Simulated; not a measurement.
# MgO: what the fields show

Input file:

```
crystal:
  lattice:
    - [3.3449, 0.0, 0.0]
    - [-1.67245, 2.8967683731, 0.0]
    - [0.0, 0.0, 4.1327]
  atoms:
    - { symbol: Mg, position: [0.6666666667, 0.3333333333, 0.75] }
    - { symbol: Mg, position: [0.3333333333, 0.6666666667, 0.25] }
    - { symbol: O, position: [0.6666666667, 0.3333333333, 0.25] }
    - { symbol: O, position: [0.3333333333, 0.6666666667, 0.75] }
basis:
  ecutwfc: 520.0
kpoints:
  mp_grid: { grid: [9, 9, 6] }
hamiltonian:
  xc: pbe
scf:
  occupations: { method: gaussian, width: 0.05 }
output:
  forces: true
  stress: true
  eigenvalues: true
  write_density: true
  write_potential: true
  elf: true
  volumetric_format: npy
```

Run with:

```sh
dft run input.yaml --threads 1 --pin off --max-ram 2048MiB --backend cpu --events-out ev --progress --plain --runs-dir out
```

Below, planes, directions and counts refer to the conventional cell (a = 3.34 Å, b = 3.34 Å, c = 4.13 Å, α = 90.00°, β = 90.00°, γ = 120.00°).

Space group P6₃/mmc; a structure from a database of computed crystals, not necessarily the ambient phase; computed pressure about 21 GPa in this cell.

Method: DFT PBE, scalar-relativistic, plane waves, PAW.

In a PAW calculation such maps are meaningful between the atoms, not at the nuclei.

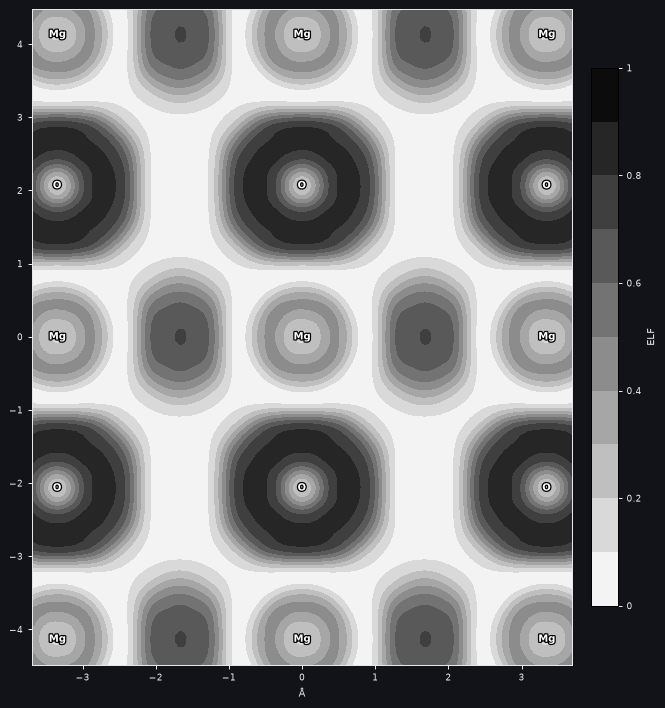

Figure 1. Electron localisation function on the (100) plane of the conventional cell.

**Read the bonding off the picture.**

The plane passes through Mg and O nuclei.
Mg–O (2.07 Å): the ELF peaks at about 0.85 in the valence shell of O, 0.7 Å from its nucleus, and is about 0.30 at the midpoint; a closed-shell, largely ionic contact.

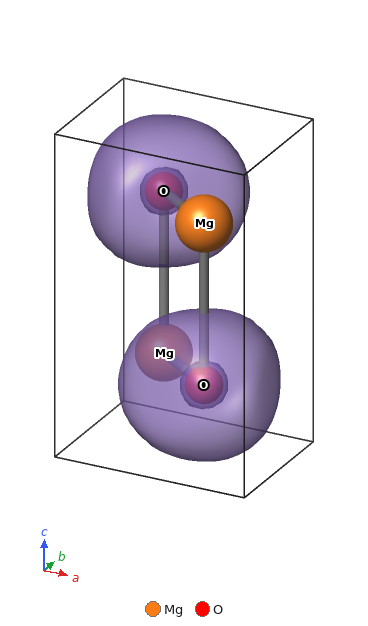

Figure 2. Isosurface of the electron localisation function at 0.6 (purple), seen slightly off an axis. Only the valence region is drawn (cores and ρ < 0.01 e/Å³ removed). Sticks mark near contacts.

**Identify the bonds, lone pairs and shells in this picture.**

At this value the surface marks out two regions wrapped around O (the valence shell of each), counted in one cell of 4 atoms. Any copies at cell faces, edges or corners count once.


Mg–O (1.93 Å): the ELF peaks at about 0.85 in the valence shell of O, 0.7 Å from its nucleus, and is about 0.35 at the midpoint (a closed-shell, largely ionic contact).

**Does the calculation make it a metal, or give it a gap?**

It is gapped, with a Kohn–Sham gap of 3.9 eV on the k-point mesh, an upper bound to the gap of this method.

Run time: the PBE single point behind this (4 atoms in its input) took 3.5 s on one thread of Arm Neoverse V2, with a peak memory of 0.31 GiB. The host was shared, and the program was a development build.
